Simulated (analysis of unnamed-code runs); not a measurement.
# A hopping polaron: electron on Ta in LiTaF₆

In LiTaF₆ (R3̄) one electron was added, which traps itself on a Ta atom with the lattice distorted round it. The picture follows the energy (PBEsol+U, 64 atoms) while all atoms move in a straight line from the structure with the electron on one atom to that with it on another, 5.6 Å away, keeping the lowest state found at each point.

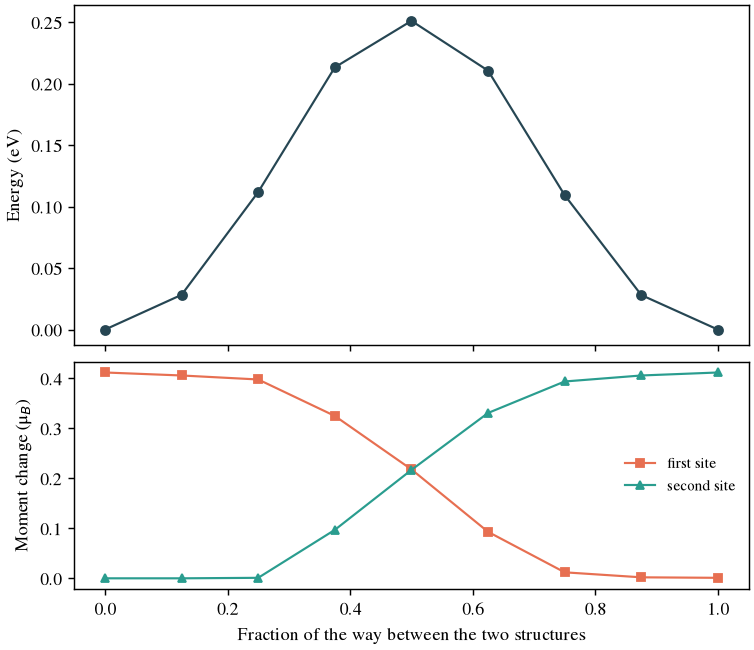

The energy rises to 0.25 eV halfway, and both ends are alike. At the start the electron sits on the first Ta atom, whose moment differs from that in the host by 0.41 μB; at the end it sits on the second. At the top both atoms share it (0.22 and 0.22 μB). The straight line between the structures isn't the lowest path, and only a few of its points were run, so this is a rough figure for the barrier. Both the trapping and the barrier depend on the U that was chosen. Whether LiTaF₆ takes this structure at room conditions isn't tested here.

Values given without a source come from calculations.

Wall times in the study that this comes from, which may hold more runs than are used here (LiTaF6, 64 atoms, k-mesh 1×1×1, cutoff 420 eV), all on 4 threads of Arm Neoverse V2, shared host:

| run | level | charge | runs | wall time |
| --- | --- | --- | --- | --- |
| relaxation of atoms | PBEsol+U | 0 | 1 | 28 s |
| relaxation of atoms | PBEsol+U, spin-polarised | -1 | 2 | 1.9 to 2.7 min each |
| SCF, from a saved state | PBEsol+U, spin-polarised | -1 | 10 | 26 s to 4.8 min each |
| SCF | PBEsol+U, spin-polarised | -1 | 1 | 4.1 min |

Each time is that of one step. Some steps read the files of earlier runs, which need not all be listed here.
